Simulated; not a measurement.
# H₂O₃: a short trajectory

Aim: follow H₂O₃ for 50 steps at constant energy (1000 K) and see how far bonds stretch and how energy moves between motion and potential.

Method: revPBE/6-31G*; program: unnamed code, Gaussian basis.

## Step 1: The relaxed structure

The structure was relaxed beforehand with PBE0-D4 in a triple-zeta def2 set.

SMILES `OOO`, 5 atoms, charge 0, spin multiplicity 1.

Atoms are counted from 1 here; the program's logs count them from 0.

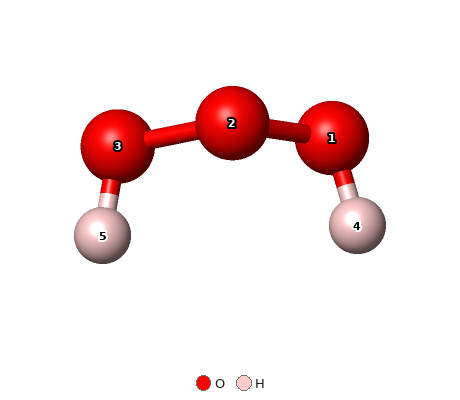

The structure; oxygen red, hydrogen pink; atoms are numbered from 1 in the order of the file.

## Step 2: The run

Input file in.yaml:

```yaml
crystal:
  periodic: [false, false, false]
  atoms:
    - {symbol: O, position_ang: [-0.968344, -0.699873, -0.146133]}
    - {symbol: O, position_ang: [-0.133606, -0.043886, 0.770491]}
    - {symbol: O, position_ang: [1.173086, -0.066702, 0.261233]}
    - {symbol: H, position_ang: [-1.310001, 0.028400, -0.685258]}
    - {symbol: H, position_ang: [1.238855, 0.782060, -0.200333]}
basis:
  gaussian: {orbitals: "6-31G*"}
hamiltonian: {xc: {name: revPBE}}
md: {timestep: 1 fs, n_steps: 50, ensemble: nve, temperature: 1000, initial_velocities: maxwell_boltzmann, seed: 734}
```

The run is started by

```bash
$ dft run in.yaml --threads 4 --pin off --events-out ev --progress --plain --max-ram 10444MiB
```

The program printed (excerpt; [...] marks lines left out):

```text
Functional definition: revPBE
  name "revPBE"
  cite "Zhang & Yang, Phys. Rev. Lett. 80, 890 (1998) doi:10.1103/PhysRevLett.80.890"
  cite "Perdew, Burke & Ernzerhof, Phys. Rev. Lett. 77, 3865 (1996) doi:10.1103/PhysRevLett.77.3865"
[...]
501 factors; their error is unknown
[...]
mean field -6166.52407073 eV, -226.6155797791 hartree, gradient 8.9e-6 eV, S^2 0.000000; 0 other end points of the search recorded, 0 dependent functions left out
[...]
reference -6166.52408736 eV, -226.6155803902 hartree; 13, 13 occupied and 36, 36 virtual orbitals, 501 factors
md step     0: t =     0.00 fs  T =  1000.0 K  F+E_penalty+E_count = -6166.52407073 eV  E_kin = 0.387780 eV  conserved = -6166.13629073 eV  (23 SCF iters)
[...]
md step    12: t =    12.00 fs  T =   797.6 K  F+E_penalty+E_count = -6166.44844484 eV  E_kin = 0.309295 eV  conserved = -6166.13914953 eV  (27 SCF iters)
[...]
md step    24: t =    24.00 fs  T =   195.7 K  F+E_penalty+E_count = -6166.21012168 eV  E_kin = 0.075870 eV  conserved = -6166.13425199 eV  (27 SCF iters)
[...]
md step    36: t =    36.00 fs  T =   695.9 K  F+E_penalty+E_count = -6166.40795871 eV  E_kin = 0.269850 eV  conserved = -6166.13810918 eV  (27 SCF iters)
[...]
md step    48: t =    48.00 fs  T =   932.7 K  F+E_penalty+E_count = -6166.49754674 eV  E_kin = 0.361697 eV  conserved = -6166.13584949 eV  (28 SCF iters)
[...]
md step    49: t =    49.00 fs  T =   898.7 K  F+E_penalty+E_count = -6166.48523486 eV  E_kin = 0.348498 eV  conserved = -6166.13673655 eV  (27 SCF iters)
[...]
md step    50: t =    50.00 fs  T =   843.5 K  F+E_penalty+E_count = -6166.46512139 eV  E_kin = 0.327096 eV  conserved = -6166.13802552 eV  (25 SCF iters)
Total energy: -6166.46513854 eV, -226.6134140611 hartree
Atom 0 at    -0.932672    -0.724654    -0.178878 Å, force    -0.801795     0.053690     0.644973 eV/Å
Atom 1 at    -0.165460    -0.001816     0.827284 Å, force     0.521588    -0.543937    -0.920955 eV/Å
Atom 2 at     1.161775    -0.089971     0.223866 Å, force     1.024563     0.916144     0.483271 eV/Å
Atom 3 at    -1.324017     0.047205    -0.632843 Å, force    -0.263735     0.169540    -0.431459 eV/Å
Atom 4 at     1.371787     0.858173    -0.041336 Å, force    -0.480621    -0.595436     0.224170 eV/Å
Dipole moment:    -0.066064     0.568495    -0.301714 e Å
```

Wall time 13 s (4 threads of Arm Neoverse V1, shared host).

## Step 3: Frames and traces

One row in 4; energies are counted from the first frame:

```
time (fs)  T (K)  potential (meV)  conserved (meV)  O1–O2 (Å)
      0.0   1000              0.0             0.00      1.403
      4.0    981              6.6            -0.72      1.441
      8.0    968              9.5            -2.83      1.488
     12.0    798             75.6            -2.86      1.525
     16.0    373            243.5             0.45      1.542
     20.0    128            340.5             2.51      1.539
     24.0    196            313.9             2.04      1.511
     28.0    384            238.9             0.13      1.468
     32.0    482            200.3            -0.57      1.417
     36.0    696            116.1            -1.82      1.377
     40.0    920             29.1            -1.97      1.365
     44.0    929             27.8             0.15      1.387
     48.0    933             26.5             0.44      1.432
```

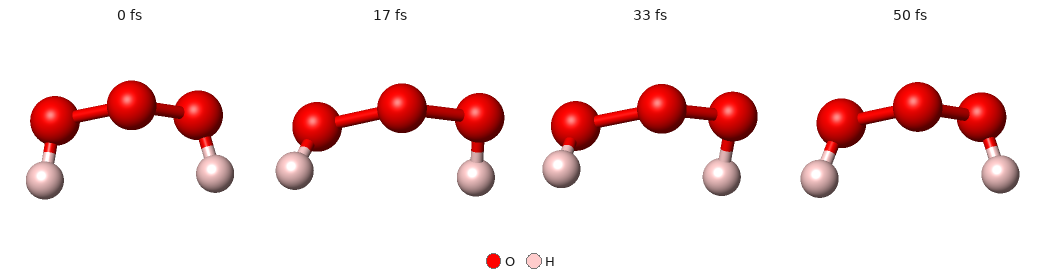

Four frames; sticks are those of the first frame.

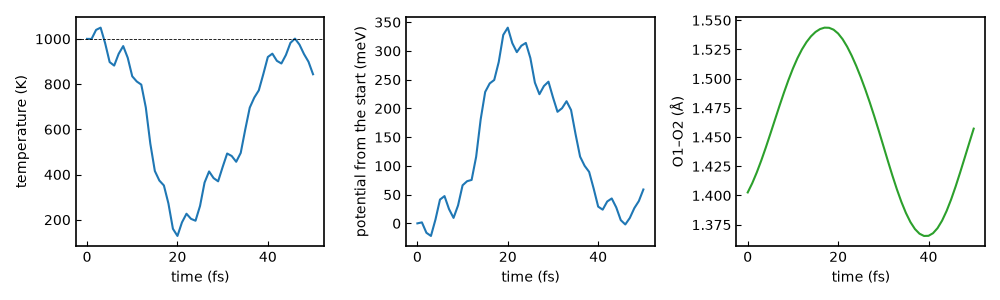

Temperature (the set value dashed), potential energy and the bond that swings most.

Positions (Å) and forces (eV/Å) at 50.0 fs:

```xyz
5

O    -0.933   -0.725   -0.179   -0.802    0.054    0.645
O    -0.165   -0.002    0.827    0.522   -0.544   -0.921
O     1.162   -0.090    0.224    1.025    0.916    0.483
H    -1.324    0.047   -0.633   -0.264    0.170   -0.431
H     1.372    0.858   -0.041   -0.481   -0.595    0.224
```

## Step 4: Summary of results

```
                              quantity                           value
                                length              50 steps of 1.0 fs
     temperature, first and last frame                     1000, 844 K
              temperature, second half  mean 693 K, from 261 to 1001 K
                swing of the potential                         362 meV
largest change of the conserved energy                        2.86 meV
                        range of O1–O2                1.365 to 1.544 Å
```

What this shows: The temperature starts at 1000 K and ranges from 128 to 1050 K; in so small a system it swings widely. The conserved energy moves by 2.86 meV, 0.8 % of the potential's swing, so the step is short enough for this stretch. O1–O2 swings most, by 0.18 Å; no bond breaks. A run of 50 fs gives no averages.
